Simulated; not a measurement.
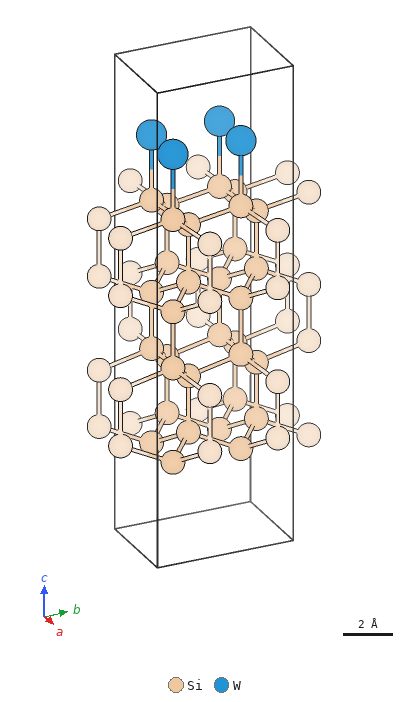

**Figure 1.** The starting structure (ball-and-stick view of the 2 × 2 repeat of the cell, with the vacuum cut short, seen slightly off an axis; neighbours outside the cell are drawn fainter). An atom can appear more than once, as a periodic image. Near neighbours in the periodic cell (some may lie outside the picture): Si has 3 Si at 2.35 Å; Si has 4 Si at 2.31 to 2.41 Å; Si has 3 Si at 2.31 Å and 1 W at 2.74 Å; W has 1 Si at 2.74 Å.

# Geometry relaxation of WSi8 (part 1 of 3)

System: WSi8 (slab, 9 atoms in the cell).
Method: DFT PBEsol, scalar-relativistic, plane waves, PAW, spin-polarised.

The structure derives from a Materials Project entry. The input holds or restrains some coordinates. Forces given for the steps count only the free coordinates. It belongs to a series of runs on one base structure; here: W put at a top Si site. Figures and captions count atoms from 1; the log counts them from 0 in places.

What the program printed
```
Engine: dft, x86_64-unknown-linux-gnu
Pseudopotentials: kind: paw
Pseudopotential: Si, paw, valence charge 4, recommended cutoff 420 eV (normal), Si.paw
Pseudopotential: W, paw, valence charge 14, recommended cutoff 420 eV (normal), W.paw
Functional definition: PBEsol
  exchange = pbesol_x
  correlation = pbesol_c
Crystal: 9 atoms, lattice volume = 371.012 Å³
Basis set: ecut = 420 eV, 7249 PW (Γ), exchange–correlation on 54×54×400 points (8 copies of the dense FFT grid, shifted against one another)
Bands: 34, of which v1, the nominal top of the filled ones, is band 23 counted from 1 (22 counted from 0)
Symmetry: 6 space group operations
k-points: 12 of 81 (time reversal used)
Non-local potential: Si, projectors of the file, l = 0: 2, l = 1: 2, l = 2: 2
Non-local potential: W, projectors of the file, l = 0: 3, l = 1: 2, l = 2: 2, l = 3: 1
PAW form: soft (Blöchl's): semilocal exchange-correlation on the pseudo side does not see the compensation charge
PAW frozen core: Si, regenerated for the run's functional, and the local potential with it (the file was generated under x = pbe(κ = 0.804, μ = 0.2195149727645171), c = pbe(β = 0.06672455060314922))
PAW frozen core: W, regenerated for the run's functional, and the local potential with it (the file was generated under x = pbe(κ = 0.804, μ = 0.2195149727645171), c = pbe(β = 0.06672455060314922))
PAW one-centre angular grid: Si, 110 points (default); XC on 64 Gauss nodes
PAW one-centre angular grid: W, 590 points (default); XC on 64 Gauss nodes
Initial density: superposition of atomic densities (neutral atoms: chi_scale 0, normalization atom)
Starting moments: Σ|m| = 4 μB on 1 of 9 sites
Initial wavefunctions: pseudopotential atomic-orbital guess
Functional: x = pbesol(κ = 0.804, μ = 0.12345679012345678), c = pbesol(β = 0.046)
SCF iter   1: F=—  HF=-15221.550739 eV  |F-HF|=—  |Δ(HF+E_count)|=         —  Δρ=1.89e-2 (↑1.89e-2 ↓1.59e-2)  dr2=3.40e1  dr2_m=1.15e-1  M=3.789 μB ∫|m|=3.874 μB  β_m=1.00  ethr=3.10e-3  p=0.000 e·Å  D=2.87e-7 V/Å  ΔV_dip=-0.00 eV  dr2_dipole=2.43e1  V_vac-E_F(+/−)=6.17/6.17 eV  ⟨swp⟩=10.3  Hψ=5077  notcnv=0
Mixer restart at iter 1: flushing history
efield: sawtooth ramp at fractional position 0.9911 (placed from the atoms, in the widest stretch of the axis that holds none; the zero of the levels goes with the place), width 0.0400; the density the first Hamiltonian is built on has a dipole p = 0.000 e·Å; the dipole correction subtracts the counter field D = 2.87e-7 V/Å, which shifts the + side's vacuum level by -0.00 eV against the − side's; the planar-averaged density in the ramp window peaks in size at 1.4e-6 e/Å³
preconditioner: auto → LDOS  [metal: Δε(μ)=0.023 eV  Ē_g=7.060 eV  σ=0.050 eV  W_gap=0.24  n_scr=34 (ndim 8)  ℏωp=11.9 eV  f_vac=0.410  D(μ)=2.92/eV (n_scr^D=10)]
spin=Collinear: LDOS preconditioning applied to the charge; magnetization (m = ρ↑ − ρ↓) channel mixes plain (no charge-response kernel on spin).
SCF iter   2: F=—  HF=-15220.426960 eV  |F-HF|=—  |Δ(HF+E_count)|=    1.12e0  Δρ=1.09e-2 (↑1.06e-2 ↓1.09e-2)  dr2=5.10e0  dr2_m=5.14e-3  M=3.795 μB ∫|m|=3.929 μB  β_m=0.44  ethr=3.10e-3  p=0.095 e·Å  D=4.61e-2 V/Å  ΔV_dip=-1.35 eV  dr2_dipole=1.45e0  V_vac-E_F(+/−)=4.71/6.06 eV  ⟨swp⟩=2.9  Hψ=1359  notcnv=0  defer=86
density mixer auto → msr1: a metal under ldos (density of states about μ 0.85 of a free-electron gas's, 34 screened modes)
SCF iter   3: F=—  HF=-15220.030937 eV  |F-HF|=—  |Δ(HF+E_count)|=   3.96e-1  Δρ=5.09e-3 (↑5.09e-3 ↓5.06e-3)  dr2=2.92e0  dr2_m=1.32e-2  M=3.612 μB ∫|m|=3.817 μB  β_m=0.67  ethr=3.10e-3  p=0.149 e·Å  D=7.27e-2 V/Å  ΔV_dip=-2.13 eV  dr2_dipole=2.76e0  V_vac-E_F(+/−)=3.64/5.76 eV  ⟨swp⟩=3.2  Hψ=1305  notcnv=0  defer=106
SCF iter   4: F=—  HF=-15220.038467 eV  |F-HF|=—  |Δ(HF+E_count)|=   7.53e-3  Δρ=2.45e-3 (↑2.45e-3 ↓2.24e-3)  dr2=7.95e-1  dr2_m=2.68e-3  M=3.319 μB ∫|m|=3.692 μB  β_m=0.63  ethr=3.10e-3  p=0.069 e·Å  D=3.37e-2 V/Å  ΔV_dip=-0.99 eV  dr2_dipole=9.48e-2  V_vac-E_F(+/−)=4.45/5.43 eV  ⟨swp⟩=2.3  Hψ=1088  notcnv=0  defer=103
SCF iter   5: F=—  HF=-15220.022766 eV  |F-HF|=—  |Δ(HF+E_count)|=   1.57e-2  Δρ=1.55e-3 (↑1.55e-3 ↓1.21e-3)  dr2=2.75e-1  dr2_m=1.93e-3  M=3.172 μB ∫|m|=3.719 μB  β_m=0.82  ethr=1.73e-3  p=0.072 e·Å  D=3.53e-2 V/Å  ΔV_dip=-1.03 eV  dr2_dipole=3.58e-2  V_vac-E_F(+/−)=4.21/5.24 eV  ⟨swp⟩=1.0  Hψ=865  notcnv=0  defer=106
SCF iter   6: F=—  HF=-15220.043026 eV  |F-HF|=—  |Δ(HF+E_count)|=         —  Δρ=2.38e-3 (↑2.38e-3 ↓1.96e-3)  dr2=5.63e-2  dr2_m=1.43e-2  M=2.714 μB ∫|m|=4.172 μB  β_m=0.82  ethr=5.97e-4  p=0.076 e·Å  D=3.69e-2 V/Å  ΔV_dip=-1.08 eV  dr2_dipole=2.14e-5  V_vac-E_F(+/−)=3.91/4.99 eV  ⟨swp⟩=2.3  Hψ=1030  notcnv=0  defer=108
SCF iter   7: F=—  HF=-15220.072385 eV  |F-HF|=—  |Δ(HF+E_count)|=   2.94e-2  Δρ=1.72e-3 (↑1.72e-3 ↓9.89e-4)  dr2=1.22e-1  dr2_m=5.41e-3  M=2.541 μB ∫|m|=4.348 μB  β_m=0.58  ethr=1.22e-4  p=0.072 e·Å  D=3.50e-2 V/Å  ΔV_dip=-1.03 eV  dr2_dipole=1.08e-1  V_vac-E_F(+/−)=3.85/4.88 eV  ⟨swp⟩=2.6  Hψ=1403  notcnv=0  defer=103  recentre
SCF iter   8: F=—  HF=-15220.079453 eV  |F-HF|=—  |Δ(HF+E_count)|=   7.07e-3  Δρ=1.58e-3 (↑1.58e-3 ↓1.05e-3)  dr2=5.49e-2  dr2_m=4.51e-3  M=2.506 μB ∫|m|=4.360 μB  β_m=0.65  ethr=1.22e-4  p=0.071 e·Å  D=3.47e-2 V/Å  ΔV_dip=-1.01 eV  dr2_dipole=3.43e-2  V_vac-E_F(+/−)=3.83/4.84 eV  ⟨swp⟩=2.1  Hψ=1153  notcnv=0  defer=100
SCF iter   9: F=—  HF=-15220.083867 eV  |F-HF|=—  |Δ(HF+E_count)|=   4.41e-3  Δρ=9.12e-4 (↑6.70e-4 ↓9.12e-4)  dr2=1.55e-2  dr2_m=1.84e-3  M=2.467 μB ∫|m|=4.460 μB  β_m=0.67  ethr=1.19e-4  p=0.055 e·Å  D=2.66e-2 V/Å  ΔV_dip=-0.78 eV  dr2_dipole=1.71e-3  V_vac-E_F(+/−)=3.91/4.69 eV  ⟨swp⟩=2.8  Hψ=1427  notcnv=0  defer=108
SCF iter  10: F=—  HF=-15220.085014 eV  |F-HF|=—  |Δ(HF+E_count)|=   1.15e-3  Δρ=4.42e-4 (↑4.00e-4 ↓4.42e-4)  dr2=2.69e-3  dr2_m=5.13e-4  M=2.498 μB ∫|m|=4.455 μB  β_m=0.84  ethr=3.36e-5  p=0.055 e·Å  D=2.69e-2 V/Å  ΔV_dip=-0.79 eV  dr2_dipole=7.95e-5  V_vac-E_F(+/−)=3.88/4.67 eV  ⟨swp⟩=1.8  Hψ=1098  notcnv=0  defer=103
SCF iter  11: F=—  HF=-15220.085445 eV  |F-HF|=—  |Δ(HF+E_count)|=   4.31e-4  Δρ=3.82e-4 (↑3.31e-4 ↓3.82e-4)  dr2=2.38e-3  dr2_m=3.72e-4  M=2.545 μB ∫|m|=4.476 μB  β_m=0.75  ethr=5.84e-6  p=0.056 e·Å  D=2.71e-2 V/Å  ΔV_dip=-0.79 eV  dr2_dipole=1.02e-5  V_vac-E_F(+/−)=3.88/4.67 eV  ⟨swp⟩=2.1  Hψ=1243  notcnv=0  defer=103
SCF iter  12: F=—  HF=-15220.085824 eV  |F-HF|=—  |Δ(HF+E_count)|=   3.78e-4  Δρ=1.43e-4 (↑1.43e-4 ↓1.22e-4)  dr2=7.86e-4  dr2_m=4.59e-5  M=2.542 μB ∫|m|=4.488 μB  β_m=0.68  ethr=5.18e-6  p=0.055 e·Å  D=2.69e-2 V/Å  ΔV_dip=-0.79 eV  dr2_dipole=3.15e-4  V_vac-E_F(+/−)=3.88/4.67 eV  ⟨swp⟩=2.0  Hψ=1121  notcnv=0  defer=103
SCF iter  13: F=—  HF=-15220.085862 eV  |F-HF|=—  |Δ(HF+E_count)|=   3.83e-5  Δρ=4.78e-5 (↑4.72e-5 ↓4.78e-5)  dr2=2.24e-4  dr2_m=5.87e-6  M=2.540 μB ∫|m|=4.490 μB  β_m=0.60  ethr=1.71e-6  p=0.055 e·Å  D=2.66e-2 V/Å  ΔV_dip=-0.78 eV  dr2_dipole=1.08e-4  V_vac-E_F(+/−)=3.89/4.67 eV  ⟨swp⟩=2.3  Hψ=1192  notcnv=0  defer=103
SCF iter  14: F=—  HF=-15220.085857 eV  |F-HF|=—  |Δ(HF+E_count)|=   4.96e-6  Δρ=2.94e-5 (↑2.94e-5 ↓1.77e-5)  dr2=7.64e-5  dr2_m=1.49e-6  M=2.540 μB ∫|m|=4.490 μB  β_m=0.61  ethr=4.87e-7  p=0.054 e·Å  D=2.65e-2 V/Å  ΔV_dip=-0.78 eV  dr2_dipole=6.45e-5  V_vac-E_F(+/−)=3.89/4.67 eV  ⟨swp⟩=1.1  Hψ=818  notcnv=0  defer=103
SCF iter  15: F=-15220.085852 eV  HF=-15220.085860 eV  |F-HF|=7.85e-6  |Δ(HF+E_count)|=   2.75e-6  Δρ=6.52e-6 (↑6.52e-6 ↓6.52e-6)  dr2=4.54e-6  dr2_m=9.90e-8  M=2.539 μB ∫|m|=4.491 μB  ethr=4.89e-8  p=0.054 e·Å  D=2.64e-2 V/Å  ΔV_dip=-0.77 eV  dr2_dipole=3.66e-6  V_vac-E_F(+/−)=3.90/4.67 eV  ⟨swp⟩=24.1  Hψ=8642  notcnv=0
SCF 1 converged in 15 iterations: F = -15220.085852 eV  dr2 = 4.54e-6
  greatest PAW one-centre occupation: 1.000 electrons in one spin orbital (limit 2), on the W atom at site 8 (counted from 0), in its partial waves of l = 0
relax step   1: F+E_penalty+E_count = -15220.08585187 eV  Δ(F+E_penalty+E_count) = +0.000e0 eV  max|allowed force component| = 2.099e0 eV/Å  Δτ_max = 0.0000 Å  (15 SCF iters, dr2 threshold 2.25e-5 eV, accepted)
Initial density: handed on by an earlier stage of this run
Starting moments: Σ|m| = 4 μB on 1 of 9 sites; this step starts from the density that it was given
Initial wavefunctions: those handed on with the density
iter 1 solved again at ethr=3.30e-4 eV; its pass at ethr=3.10e-3 eV (dr2=1.52e-1 eV) is discarded
SCF iter   1: F=—  HF=-15220.293939 eV  |F-HF|=—  |Δ(HF+E_count)|=         —  Δρ=9.77e-3 (↑9.77e-3 ↓8.21e-3)  dr2=1.25e-1  dr2_m=2.58e-1  M=2.309 μB ∫|m|=4.190 μB  β_m=1.00  ethr=3.30e-4  p=0.054 e·Å  D=2.64e-2 V/Å  ΔV_dip=-0.77 eV  dr2_dipole=1.54e-2  V_vac-E_F(+/−)=3.89/4.67 eV  ⟨swp⟩=1.4  Hψ=3299  notcnv=0  defer=92
efield: sawtooth ramp at fractional position 0.9911 (handed on by an earlier solve), width 0.0400; the density the first Hamiltonian is built on has a dipole p = 0.054 e·Å; the dipole correction subtracts the counter field D = 2.64e-2 V/Å, which shifts the + side's vacuum level by -0.77 eV against the − side's; the planar-averaged density in the ramp window peaks in size at 1.5e-6 e/Å³
preconditioner: auto → LDOS  [metal: Δε(μ)=0.023 eV  Ē_g=6.652 eV  σ=0.050 eV  W_gap=0.25  n_scr=34 (ndim 8)  ℏωp=11.9 eV  f_vac=0.425  D(μ)=4.41/eV (n_scr^D=12)]
spin=Collinear: LDOS preconditioning applied to the charge; magnetization (m = ρ↑ − ρ↓) channel mixes plain (no charge-response kernel on spin).
SCF iter   2: F=—  HF=-15220.435420 eV  |F-HF|=—  |Δ(HF+E_count)|=         —  Δρ=2.20e-3 (↑2.20e-3 ↓1.55e-3)  dr2=3.87e-2  dr2_m=4.61e-3  M=2.199 μB ∫|m|=4.048 μB  β_m=0.30  ethr=2.72e-4  p=0.059 e·Å  D=2.88e-2 V/Å  ΔV_dip=-0.84 eV  dr2_dipole=3.92e-4  V_vac-E_F(+/−)=3.86/4.70 eV  ⟨swp⟩=2.9  Hψ=1570  notcnv=0  defer=108
Mixer restart at iter 2: flushing history
density mixer auto → msr1: a metal under ldos (density of states about μ 0.88 of a free-electron gas's, 34 screened modes)
SCF iter   3: F=—  HF=-15220.423853 eV  |F-HF|=—  |Δ(HF+E_count)|=   1.16e-2  Δρ=1.39e-3 (↑1.39e-3 ↓9.61e-4)  dr2=1.02e-2  dr2_m=1.81e-3  M=2.210 μB ∫|m|=4.059 μB  β_m=0.48  ethr=8.41e-5  p=0.062 e·Å  D=3.01e-2 V/Å  ΔV_dip=-0.88 eV  dr2_dipole=7.80e-4  V_vac-E_F(+/−)=3.83/4.71 eV  ⟨swp⟩=1.9  Hψ=916  notcnv=0  defer=108
SCF iter   4: F=—  HF=-15220.419074 eV  |F-HF|=—  |Δ(HF+E_count)|=   4.78e-3  Δρ=3.51e-4 (↑3.51e-4 ↓2.80e-4)  dr2=1.18e-3  dr2_m=1.27e-4  M=2.227 μB ∫|m|=4.075 μB  β_m=0.61  ethr=2.21e-5  p=0.063 e·Å  D=3.06e-2 V/Å  ΔV_dip=-0.90 eV  dr2_dipole=5.39e-4  V_vac-E_F(+/−)=3.82/4.71 eV  ⟨swp⟩=2.3  Hψ=1192  notcnv=0  defer=108
SCF iter   5: F=—  HF=-15220.419408 eV  |F-HF|=—  |Δ(HF+E_count)|=   3.34e-4  Δρ=8.88e-5 (↑8.80e-5 ↓8.88e-5)  dr2=8.55e-5  dr2_m=1.77e-5  M=2.233 μB ∫|m|=4.082 μB  β_m=0.66  ethr=2.57e-6  p=0.063 e·Å  D=3.05e-2 V/Å  ΔV_dip=-0.89 eV  dr2_dipole=3.04e-5  V_vac-E_F(+/−)=3.83/4.72 eV  ⟨swp⟩=2.3  Hψ=1133  notcnv=0  defer=109
SCF iter   6: F=-15220.419446 eV  HF=-15220.419457 eV  |F-HF|=1.07e-5  |Δ(HF+E_count)|=   4.90e-5  Δρ=3.24e-5 (↑3.24e-5 ↓2.89e-5)  dr2=2.30e-5  dr2_m=1.70e-6  M=2.234 μB ∫|m|=4.082 μB  ethr=1.86e-7  p=0.063 e·Å  D=3.05e-2 V/Å  ΔV_dip=-0.89 eV  dr2_dipole=4.04e-8  V_vac-E_F(+/−)=3.83/4.73 eV  ⟨swp⟩=20.2  Hψ=8790  notcnv=0
SCF 2 converged in 6 iterations: F = -15220.419446 eV  dr2 = 2.30e-5
relax step   2: F+E_penalty+E_count = -15220.41944641 eV  Δ(F+E_penalty+E_count) = -3.336e-1 eV  max|allowed force component| = 9.863e-1 eV/Å  Δτ_max = 0.1506 Å  (6 SCF iters, dr2 threshold 1.00e-4 eV, accepted)
```

The PBEsol relaxation behind this (9 atoms in its input) took 48 s of wall time on 2 threads of Intel Xeon 6975P-C (Granite Rapids), with a peak memory of 0.79 GiB. Launch command: `dft run input.yaml --threads 2 --pin off --max-ram 5120MiB --backend cpu --events-out ev --progress --plain --runs-dir out`. The host was shared, so the time is rough. The program was a development build.
